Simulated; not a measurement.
**Run report: PtSe2, geometry relaxation (part 1 of 2)**

System: PtSe2 (3 atoms in the cell).
Method: DFT PBE, scalar-relativistic, plane waves, PAW, no spin polarisation.

The structure derives from a Materials Project entry. It belongs to a series of runs on one base structure; here: structure listed in a database for this formula (P-3m1, No. 164).

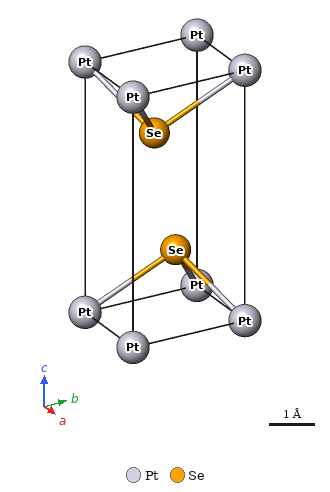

**Figure 1.** The structure as given in the input (ball-and-stick view of the cell of the calculation, seen slightly off an axis). Near neighbours in the crystal (not all of them lie inside the picture): Pt has 6 Se at 2.52 Å; Se has 3 Pt at 2.52 Å.

Input
```yaml
crystal:
  lattice:
    - [3.717306548, 0.0, 0.0]
    - [-1.858653274, 3.2192819042, 0.0]
    - [0.0, 0.0, 5.82007402]
  atoms:
    - { symbol: Pt, position: [0.0, 0.0, 0.0] }
    - { symbol: Se, position: [0.66666667, 0.33333333, 0.77461184] }
    - { symbol: Se, position: [0.33333333, 0.66666667, 0.22538816] }
basis:
  ecutwfc: 420
kpoints:
  mp_grid: { grid: [12, 12, 6] }
hamiltonian:
  xc: pbe
scf:
  occupations: { method: gaussian, width: 0.02 }
output:
  forces: true
  stress: true
  eigenvalues: true
  write_density: true
  write_potential: true
  elf: true
  volumetric_format: npy
relax:
  adjacent_minimum: "off"
  f_tol: 0.01
  max_steps: 80
  cell: { stress_tol: 0.05 }
```

Hardware: 1 thread of Arm Neoverse V1, 24 GiB of memory available, shared host.

Launched with:
```bash
dft run input.yaml --threads 1 --pin off --max-ram 2560MiB --backend cpu --events-out ev --progress --plain --runs-dir out
```

The program's output
```
Engine: dft, aarch64-unknown-linux-gnu
Pseudopotentials: kind: paw
Pseudopotential: Pt, paw, valence charge 18, recommended cutoff 420 eV (normal), Pt.paw
Pseudopotential: Se, paw, valence charge 16, recommended cutoff 420 eV (normal), Se.paw
Functional definition: PBE
  parameter kappa = 0.804
  parameter beta = 0.06672455060314922
  exchange = pbe_x(kappa = kappa, mu = beta*pi^2/3)
  correlation = pbe_c(beta = beta)
Crystal: 3 atoms, lattice volume = 69.649 Å³
Basis set: ecut = 420 eV, 1387 PW (Γ), exchange–correlation on 50×50×80 points (8 copies of the dense FFT grid, shifted against one another)
Bands: 30, of which v1, the nominal top of the filled ones, is band 25 counted from 1 (24 counted from 0)
Symmetry: 12 space group operations
Space group: P-3m1 (ITA 164), of the structure as read, at distance tolerance 4.1e-5 Å
k-points: 100 of 864
Non-local potential: Pt, projectors of the file, l = 0: 3, l = 1: 2, l = 2: 2, l = 3: 1
Non-local potential: Se, projectors of the file, l = 0: 2, l = 1: 2, l = 2: 3, l = 3: 1
PAW form: soft (Blöchl's): semilocal exchange-correlation on the pseudo side does not see the compensation charge
PAW one-centre angular grid: Pt, 590 points (default); XC on 64 Gauss nodes
PAW one-centre angular grid: Se, 590 points (default); XC on 64 Gauss nodes
Initial density: superposition of atomic densities (neutral atoms: chi_scale 0, normalization atom), corrected by the library's trained network
Initial wavefunctions: pseudopotential atomic-orbital guess
Functional: x = pbe(κ = 0.804, μ = 0.2195149727645171), c = pbe(β = 0.06672455060314922)
SCF iter   1: F=—  HF=-23462.348395 eV  |F-HF|=—  |Δ(HF+E_count)|=         —  Δρ=2.84e-3  dr2=4.53e-3  ethr=1.77e-3  ⟨swp⟩=6.2  Hψ=11694  notcnv=0
preconditioner: auto → Resta (q_TF=auto, 2.582 Å⁻¹)  ε∞=5.5  [insulator: Δε(μ)=0.440 eV  Ē_g=9.845 eV  σ=0.020 eV  W_gap=1.00  n_scr=22 (ndim 8)  ℏωp=20.9 eV  f_vac=0.137  D(μ)=0.00/eV (n_scr^D=0)  ε∞_Penn≈5.5]
SCF iter   2: F=—  HF=-23462.349300 eV  |F-HF|=—  |Δ(HF+E_count)|=   9.05e-4  Δρ=1.20e-3  dr2=1.39e-3  ethr=9.05e-6  ⟨swp⟩=2.0  Hψ=5278  notcnv=0  defer=100
SCF iter   3: F=—  HF=-23462.349369 eV  |F-HF|=—  |Δ(HF+E_count)|=   6.91e-5  Δρ=6.97e-4  dr2=4.03e-4  ethr=2.77e-6  ⟨swp⟩=2.0  Hψ=3361  notcnv=0  defer=100
SCF iter   4: F=—  HF=-23462.349418 eV  |F-HF|=—  |Δ(HF+E_count)|=   4.94e-5  Δρ=1.18e-4  dr2=1.38e-5  ethr=8.07e-7  ⟨swp⟩=2.0  Hψ=4336  notcnv=0  defer=100
SCF iter   5: F=—  HF=-23462.349388 eV  |F-HF|=—  |Δ(HF+E_count)|=   3.07e-5  Δρ=3.26e-5  dr2=1.72e-6  ethr=2.76e-8  ⟨swp⟩=2.2  Hψ=4778  notcnv=0  defer=100
SCF iter   6: F=—  HF=-23462.349389 eV  |F-HF|=—  |Δ(HF+E_count)|=   1.15e-6  Δρ=1.35e-5  dr2=1.57e-7  ethr=3.44e-9  ⟨swp⟩=2.0  Hψ=5000  notcnv=0  defer=100
SCF iter   7: F=-23462.349389 eV  HF=-23462.349389 eV  |F-HF|=8.22e-8  |Δ(HF+E_count)|=   2.58e-7  Δρ=5.07e-6  dr2=1.74e-8  ethr=2.00e-10  ⟨swp⟩=12.0  Hψ=22073  notcnv=0
SCF 1 converged in 7 iterations: F = -23462.349389 eV  dr2 = 1.74e-8
  Residual-converged pass: ⟨swp⟩=1.0  Hψ=3400  notcnv=0  max |occ|·‖R‖ = 7.0e-9 eV (tolerance 1.0e-8 eV)  dr2=1.74e-8  dr2_onsite=2.44e-9  max |Δocc| = 2.3e-57
  greatest PAW one-centre occupation: 1.000 electrons in one spin orbital (limit 2), on the Pt atom at site 0 (counted from 0), in its partial waves of l = 0
relax step   1: F+E_penalty+E_count = -23462.34938915 eV  Δ(F+E_penalty+E_count) = +0.000e0 eV  max|allowed force component| = 1.371e-1 eV/Å  Δτ_max = 0.0000 Å  P = +2.354 GPa  Ω = 69.649 Å³  (7 SCF iters, dr2 threshold 1.00e-7 eV, accepted)
Crystal: 3 atoms, lattice volume = 73.854 Å³
Basis set: ecut = 420 eV, 1459 PW (Γ), exchange–correlation on 50×50×80 points (8 copies of the dense FFT grid, shifted against one another)
Initial density: handed on by an earlier stage of this run
Initial wavefunctions: those handed on with the density
iter 1 solved again at ethr=2.34e-5 eV; its pass at ethr=3.10e-3 eV (dr2=1.17e-2 eV) is discarded
SCF iter   1: F=—  HF=-23462.358149 eV  |F-HF|=—  |Δ(HF+E_count)|=         —  Δρ=5.02e-3  dr2=1.28e-2  ethr=2.34e-5  ⟨swp⟩=2.5  Hψ=17349  notcnv=0
preconditioner: auto → Resta (q_TF=auto, 2.557 Å⁻¹)  ε∞=5.4  [insulator: Δε(μ)=0.387 eV  Ē_g=9.619 eV  σ=0.020 eV  W_gap=1.00  n_scr=22 (ndim 8)  ℏωp=20.3 eV  f_vac=0.182  D(μ)=0.00/eV (n_scr^D=0)  ε∞_Penn≈5.4]
SCF iter   2: F=—  HF=-23462.356150 eV  |F-HF|=—  |Δ(HF+E_count)|=   2.00e-3  Δρ=2.46e-3  dr2=3.02e-3  ethr=2.34e-5  ⟨swp⟩=2.1  Hψ=4198  notcnv=0
SCF iter   3: F=—  HF=-23462.355962 eV  |F-HF|=—  |Δ(HF+E_count)|=   1.88e-4  Δρ=1.08e-3  dr2=6.74e-4  ethr=6.04e-6  ⟨swp⟩=2.7  Hψ=5297  notcnv=0
SCF iter   4: F=—  HF=-23462.356030 eV  |F-HF|=—  |Δ(HF+E_count)|=   6.75e-5  Δρ=2.45e-4  dr2=6.01e-5  ethr=1.35e-6  ⟨swp⟩=2.0  Hψ=4141  notcnv=0
SCF iter   5: F=—  HF=-23462.356081 eV  |F-HF|=—  |Δ(HF+E_count)|=   5.16e-5  Δρ=6.10e-5  dr2=6.26e-6  ethr=1.20e-7  ⟨swp⟩=2.0  Hψ=5096  notcnv=0
SCF iter   6: F=—  HF=-23462.356084 eV  |F-HF|=—  |Δ(HF+E_count)|=   2.48e-6  Δρ=3.75e-5  dr2=1.52e-6  ethr=1.25e-8  ⟨swp⟩=2.0  Hψ=5100  notcnv=0
SCF iter   7: F=-23462.356087 eV  HF=-23462.356087 eV  |F-HF|=1.42e-7  |Δ(HF+E_count)|=   3.14e-6  Δρ=7.36e-6  dr2=4.82e-8  ethr=6.00e-10  ⟨swp⟩=8.0  Hψ=22752  notcnv=0
SCF 2 converged in 7 iterations: F = -23462.356087 eV  dr2 = 4.82e-8
relax step   2: F+E_penalty+E_count = -23462.35608694 eV  Δ(F+E_penalty+E_count) = -6.698e-3 eV  max|allowed force component| = 2.355e-3 eV/Å  Δτ_max = 0.0501 Å  P = -1.063 GPa  Ω = 73.854 Å³  energy of the carried Pulay correction = -7.145e-4 eV  (7 SCF iters, dr2 threshold 3.00e-7 eV, accepted)
Crystal: 3 atoms, lattice volume = 72.551 Å³
Basis set: ecut = 420 eV, 1411 PW (Γ), exchange–correlation on 50×50×80 points (8 copies of the dense FFT grid, shifted against one another)
iter 1 solved again at ethr=3.84e-6 eV; its pass at ethr=3.10e-3 eV (dr2=1.92e-3 eV) is discarded
SCF iter   1: F=—  HF=-23462.364918 eV  |F-HF|=—  |Δ(HF+E_count)|=         —  Δρ=1.97e-3  dr2=1.77e-3  ethr=3.84e-6  ⟨swp⟩=2.1  Hψ=15609  notcnv=0
preconditioner: auto → Resta (q_TF=auto, 2.564 Å⁻¹)  ε∞=5.5  [insulator: Δε(μ)=0.442 eV  Ē_g=9.683 eV  σ=0.020 eV  W_gap=1.00  n_scr=22 (ndim 8)  ℏωp=20.4 eV  f_vac=0.166  D(μ)=0.00/eV (n_scr^D=0)  ε∞_Penn≈5.5]
SCF iter   2: F=—  HF=-23462.364635 eV  |F-HF|=—  |Δ(HF+E_count)|=   2.83e-4  Δρ=9.67e-4  dr2=4.72e-4  ethr=3.53e-6  ⟨swp⟩=2.2  Hψ=3643  notcnv=0
SCF iter   3: F=—  HF=-23462.364589 eV  |F-HF|=—  |Δ(HF+E_count)|=   4.64e-5  Δρ=3.87e-4  dr2=1.16e-4  ethr=9.44e-7  ⟨swp⟩=2.1  Hψ=4033  notcnv=0
SCF iter   4: F=—  HF=-23462.364555 eV  |F-HF|=—  |Δ(HF+E_count)|=   3.35e-5  Δρ=1.01e-4  dr2=9.79e-6  ethr=2.32e-7  ⟨swp⟩=2.0  Hψ=3863  notcnv=0
SCF iter   5: F=—  HF=-23462.364561 eV  |F-HF|=—  |Δ(HF+E_count)|=   5.52e-6  Δρ=2.50e-5  dr2=9.21e-7  ethr=1.96e-8  ⟨swp⟩=2.0  Hψ=5098  notcnv=0
SCF iter   6: F=-23462.364561 eV  HF=-23462.364561 eV  |F-HF|=4.23e-7  |Δ(HF+E_count)|=   1.66e-7  Δρ=1.82e-5  dr2=2.65e-7  ethr=6.00e-10  ⟨swp⟩=10.1  Hψ=27066  notcnv=0
SCF 3 converged in 6 iterations: F = -23462.364561 eV  dr2 = 2.65e-7
relax step   3: F+E_penalty+E_count = -23462.36456115 eV  Δ(F+E_penalty+E_count) = -8.474e-3 eV  max|allowed force component| = 1.249e-2 eV/Å  Δτ_max = 0.0183 Å  P = -0.065 GPa  Ω = 72.551 Å³  energy of the carried Pulay correction = -4.976e-4 eV  (6 SCF iters, dr2 threshold 3.00e-7 eV, accepted)
Crystal: 3 atoms, lattice volume = 72.843 Å³
iter 1 solved again at ethr=4.69e-7 eV; its pass at ethr=3.10e-3 eV (dr2=2.35e-4 eV) is discarded
SCF iter   1: F=—  HF=-23462.365318 eV  |F-HF|=—  |Δ(HF+E_count)|=         —  Δρ=5.86e-4  dr2=1.09e-4  ethr=4.69e-7  ⟨swp⟩=3.0  Hψ=15423  notcnv=0
preconditioner: auto → Resta (q_TF=auto, 2.562 Å⁻¹)  ε∞=5.4  [insulator: Δε(μ)=0.469 eV  Ē_g=9.688 eV  σ=0.020 eV  W_gap=1.00  n_scr=22 (ndim 8)  ℏωp=20.4 eV  f_vac=0.172  D(μ)=0.00/eV (n_scr^D=0)  ε∞_Penn≈5.4]
SCF iter   2: F=—  HF=-23462.365315 eV  |F-HF|=—  |Δ(HF+E_count)|=   3.62e-6  Δρ=3.17e-4  dr2=3.27e-5  ethr=2.18e-7  ⟨swp⟩=1.9  Hψ=3801  notcnv=0
SCF iter   3: F=—  HF=-23462.365300 eV  |F-HF|=—  |Δ(HF+E_count)|=   1.49e-5  Δρ=7.75e-5  dr2=5.53e-6  ethr=6.55e-8  ⟨swp⟩=2.0  Hψ=4689  notcnv=0
SCF iter   4: F=—  HF=-23462.365299 eV  |F-HF|=—  |Δ(HF+E_count)|=   7.21e-7  Δρ=2.73e-5  dr2=5.44e-7  ethr=1.11e-8  ⟨swp⟩=2.0  Hψ=5097  notcnv=0
SCF iter   5: F=-23462.365299 eV  HF=-23462.365299 eV  |F-HF|=4.61e-9  |Δ(HF+E_count)|=   2.32e-7  Δρ=7.43e-6  dr2=4.69e-8  ethr=1.74e-10  ⟨swp⟩=6.7  Hψ=20364  notcnv=0
SCF 4 converged in 5 iterations: F = -23462.365299 eV  dr2 = 4.69e-8
relax step   4: F+E_penalty+E_count = -23462.36529924 eV  Δ(F+E_penalty+E_count) = -7.381e-4 eV  max|allowed force component| = 1.014e-4 eV/Å  Δτ_max = 0.0069 Å  P = +0.094 GPa  Ω = 72.843 Å³  energy of the carried Pulay correction = -5.465e-4 eV  (5 SCF iters, dr2 threshold 8.70e-8 eV, accepted)
Crystal: 3 atoms, lattice volume = 73.991 Å³
Basis set: ecut = 420 eV, 1437 PW (Γ), exchange–correlation on 50×50×80 points (8 copies of the dense FFT grid, shifted against one another)
iter 1 solved again at ethr=1.92e-6 eV; its pass at ethr=3.10e-3 eV (dr2=9.59e-4 eV) is discarded
SCF iter   1: F=—  HF=-23462.366706 eV  |F-HF|=—  |Δ(HF+E_count)|=         —  Δρ=1.60e-3  dr2=8.96e-4  ethr=1.92e-6  ⟨swp⟩=2.0  Hψ=17361  notcnv=0
preconditioner: auto → Resta (q_TF=auto, 2.556 Å⁻¹)  ε∞=5.4  [insulator: Δε(μ)=0.542 eV  Ē_g=9.672 eV  σ=0.020 eV  W_gap=1.00  n_scr=22 (ndim 8)  ℏωp=20.2 eV  f_vac=0.190  D(μ)=0.00/eV (n_scr^D=0)  ε∞_Penn≈5.4]
SCF iter   2: F=—  HF=-23462.366634 eV  |F-HF|=—  |Δ(HF+E_count)|=   7.15e-5  Δρ=8.69e-4  dr2=2.62e-4  ethr=1.79e-6  ⟨swp⟩=1.7  Hψ=3159  notcnv=0
SCF iter   3: F=—  HF=-23462.366665 eV  |F-HF|=—  |Δ(HF+E_count)|=   3.09e-5  Δρ=1.67e-4  dr2=2.50e-5  ethr=5.24e-7  ⟨swp⟩=2.5  Hψ=5200  notcnv=0
SCF iter   4: F=—  HF=-23462.366664 eV  |F-HF|=—  |Δ(HF+E_count)|=   1.10e-6  Δρ=7.56e-5  dr2=4.98e-6  ethr=5.00e-8  ⟨swp⟩=2.0  Hψ=3691  notcnv=0
SCF iter   5: F=—  HF=-23462.366666 eV  |F-HF|=—  |Δ(HF+E_count)|=   2.20e-6  Δρ=2.12e-5  dr2=5.11e-7  ethr=9.96e-9  ⟨swp⟩=2.0  Hψ=5042  notcnv=0
SCF iter   6: F=—  HF=-23462.366667 eV  |F-HF|=—  |Δ(HF+E_count)|=   2.70e-7  Δρ=1.04e-5  dr2=1.81e-7  ethr=2.77e-10  ⟨swp⟩=10.4  Hψ=27123  notcnv=0
SCF iter   7: F=-23462.366667 eV  HF=-23462.366667 eV  |F-HF|=3.86e-10  |Δ(HF+E_count)|=   2.02e-7  Δρ=5.54e-6  dr2=3.36e-8  ethr=2.77e-10  ⟨swp⟩=9.8  Hψ=21360  notcnv=0
SCF 5 converged in 7 iterations: F = -23462.366667 eV  dr2 = 3.36e-8
relax step   5: F+E_penalty+E_count = -23462.36666688 eV  Δ(F+E_penalty+E_count) = -1.368e-3 eV  max|allowed force component| = 1.975e-3 eV/Å  Δτ_max = 0.0197 Å  P = +0.053 GPa  Ω = 73.991 Å³  energy of the carried Pulay correction = -7.372e-4 eV  (7 SCF iters, dr2 threshold 1.38e-7 eV, accepted)
Crystal: 3 atoms, lattice volume = 77.048 Å³
Basis set: ecut = 420 eV, 1533 PW (Γ), exchange–correlation on 50×50×80 points (8 copies of the dense FFT grid, shifted against one another)
iter 1 solved again at ethr=1.58e-5 eV; its pass at ethr=3.10e-3 eV (dr2=7.92e-3 eV) is discarded
SCF iter   1: F=—  HF=-23462.368140 eV  |F-HF|=—  |Δ(HF+E_count)|=         —  Δρ=4.31e-3  dr2=7.18e-3  ethr=1.58e-5  ⟨swp⟩=2.0  Hψ=18153  notcnv=0
preconditioner: auto → Resta (q_TF=auto, 2.539 Å⁻¹)  ε∞=5.2  [insulator: Δε(μ)=0.746 eV  Ē_g=9.649 eV  σ=0.020 eV  W_gap=1.00  n_scr=22 (ndim 8)  ℏωp=19.8 eV  f_vac=0.223  D(μ)=0.00/eV (n_scr^D=0)  ε∞_Penn≈5.2]
SCF iter   2: F=—  HF=-23462.367473 eV  |F-HF|=—  |Δ(HF+E_count)|=   6.68e-4  Δρ=2.35e-3  dr2=2.16e-3  ethr=1.44e-5  ⟨swp⟩=2.2  Hψ=3726  notcnv=0
SCF iter   3: F=—  HF=-23462.367718 eV  |F-HF|=—  |Δ(HF+E_count)|=   2.46e-4  Δρ=4.10e-4  dr2=1.50e-4  ethr=4.31e-6  ⟨swp⟩=2.0  Hψ=5204  notcnv=0
SCF iter   4: F=—  HF=-23462.367752 eV  |F-HF|=—  |Δ(HF+E_count)|=   3.32e-5  Δρ=2.07e-4  dr2=4.93e-5  ethr=3.01e-7  ⟨swp⟩=2.0  Hψ=3712  notcnv=0
SCF iter   5: F=—  HF=-23462.367787 eV  |F-HF|=—  |Δ(HF+E_count)|=   3.57e-5  Δρ=9.91e-5  dr2=1.08e-5  ethr=9.86e-8  ⟨swp⟩=2.3  Hψ=4852  notcnv=0
SCF iter   6: F=—  HF=-23462.367786 eV  |F-HF|=—  |Δ(HF+E_count)|=   1.24e-6  Δρ=3.27e-5  dr2=1.94e-6  ethr=2.17e-8  ⟨swp⟩=2.0  Hψ=5100  notcnv=0
SCF iter   7: F=—  HF=-23462.367788 eV  |F-HF|=—  |Δ(HF+E_count)|=   1.94e-6  Δρ=2.09e-5  dr2=3.93e-7  ethr=3.88e-9  ⟨swp⟩=3.0  Hψ=5691  notcnv=0
SCF iter   8: F=-23462.367788 eV  HF=-23462.367788 eV  |F-HF|=1.90e-8  |Δ(HF+E_count)|=   4.97e-8  Δρ=3.43e-6  dr2=1.41e-8  ethr=1.29e-10  ⟨swp⟩=7.5  Hψ=23798  notcnv=0
SCF 6 converged in 8 iterations: F = -23462.367788 eV  dr2 = 1.41e-8
relax step   6: F+E_penalty+E_count = -23462.36778797 eV  Δ(F+E_penalty+E_count) = -1.121e-3 eV  max|allowed force component| = 3.652e-2 eV/Å  Δτ_max = 0.0534 Å  P = +0.210 GPa  Ω = 77.048 Å³  energy of the carried Pulay correction = -1.230e-3 eV  (8 SCF iters, dr2 threshold 6.43e-8 eV, accepted)
Crystal: 3 atoms, lattice volume = 76.738 Å³
Basis set: ecut = 420 eV, 1521 PW (Γ), exchange–correlation on 50×50×80 points (8 copies of the dense FFT grid, shifted against one another)
iter 1 solved again at ethr=5.36e-7 eV; its pass at ethr=3.10e-3 eV (dr2=2.68e-4 eV) is discarded
SCF iter   1: F=—  HF=-23462.367999 eV  |F-HF|=—  |Δ(HF+E_count)|=         —  Δρ=6.20e-4  dr2=1.74e-4  ethr=5.36e-7  ⟨swp⟩=3.0  Hψ=17044  notcnv=0
preconditioner: auto → Resta (q_TF=auto, 2.540 Å⁻¹)  ε∞=5.3  [insulator: Δε(μ)=0.709 eV  Ē_g=9.632 eV  σ=0.020 eV  W_gap=1.00  n_scr=22 (ndim 8)  ℏωp=19.9 eV  f_vac=0.220  D(μ)=0.00/eV (n_scr^D=0)  ε∞_Penn≈5.3]
SCF iter   2: F=—  HF=-23462.367975 eV  |F-HF|=—  |Δ(HF+E_count)|=   2.36e-5  Δρ=3.32e-4  dr2=4.72e-5  ethr=3.48e-7  ⟨swp⟩=2.2  Hψ=3469  notcnv=0
SCF iter   3: F=—  HF=-23462.367970 eV  |F-HF|=—  |Δ(HF+E_count)|=   5.92e-6  Δρ=9.28e-5  dr2=9.09e-6  ethr=9.45e-8  ⟨swp⟩=2.0  Hψ=4708  notcnv=0
SCF iter   4: F=—  HF=-23462.367969 eV  |F-HF|=—  |Δ(HF+E_count)|=   1.02e-6  Δρ=3.57e-5  dr2=1.05e-6  ethr=1.82e-8  ⟨swp⟩=2.0  Hψ=5089  notcnv=0
SCF iter   5: F=—  HF=-23462.367969 eV  |F-HF|=—  |Δ(HF+E_count)|=   5.32e-7  Δρ=9.21e-6  dr2=1.58e-7  ethr=2.11e-9  ⟨swp⟩=2.5  Hψ=4668  notcnv=0
SCF iter   6: F=-23462.367969 eV  HF=-23462.367969 eV  |F-HF|=2.91e-8  |Δ(HF+E_count)|=   2.46e-8  Δρ=4.53e-6  dr2=3.98e-8  ethr=2.46e-10  ⟨swp⟩=9.7  Hψ=22365  notcnv=0
SCF 7 converged in 6 iterations: F = -23462.367969 eV  dr2 = 3.98e-8
relax step   7: F+E_penalty+E_count = -23462.36796909 eV  Δ(F+E_penalty+E_count) = -1.811e-4 eV  max|allowed force component| = 3.010e-3 eV/Å  Δτ_max = 0.0084 Å  P = -0.002 GPa  Ω = 76.738 Å³  energy of the carried Pulay correction = -1.181e-3 eV  (6 SCF iters, dr2 threshold 1.23e-7 eV, accepted)
Crystal: 3 atoms, lattice volume = 76.926 Å³
iter 1 solved again at ethr=8.35e-8 eV; its pass at ethr=3.10e-3 eV (dr2=4.17e-5 eV) is discarded
```

The PBE cell relaxation behind this (3 atoms in its input) took 1.9 min on one thread of Arm Neoverse V1. The machine was shared, so the time is rough. The program was a development build.
